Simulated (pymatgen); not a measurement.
# K₂VCuS₄ seen with X-rays and with neutrons

K₂VCuS₄ (space group Fddd, No. 70), a = 5.429 Å, b = 13.120 Å and c = 22.996 Å (computed by DFT). Both patterns were computed from this one structure by kinematic theory, for Cu Kα₁ radiation (1.5406 Å) and neutrons of 1.5402 Å (nuclear scattering alone). The axis d doesn’t depend on the wavelength, so lines of the same planes stand at the same place.

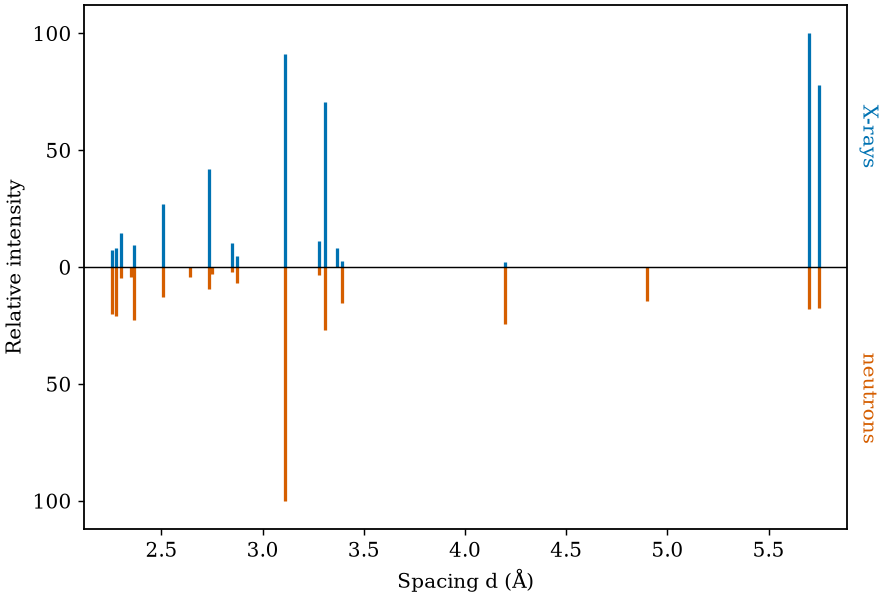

In the range that both cover, (022) (d = 5.698 Å) is the strongest line with X-rays and (133) (d = 3.112 Å) with neutrons. (022) goes from 100 % with X-rays to 18 % with neutrons. X-rays scatter from electrons, so Cu with 29 of them outweighs S with 16, and the atoms' scattering falls off towards small d. Neutrons scatter from nuclei, without such a fall-off, and with scattering lengths that have nothing to do with the number of electrons: 7.7 fm for Cu, −0.4 fm for V, 3.7 fm for K and 2.8 fm for S. The negative sign of V means a phase opposite to that of the other nuclei. Both patterns are scaled to their strongest line in the range shown, and some weak lines are left out. Whether K₂VCuS₄ takes this structure at room conditions isn't tested here.

What the underlying runs cost (pymatgen, K2VCuS4), all on 1 thread of Arm Neoverse V1, shared host:

| run | wall time |
| --- | --- |
| X-ray powder pattern | 1.5 s |
| neutron powder pattern | 1.5 s |
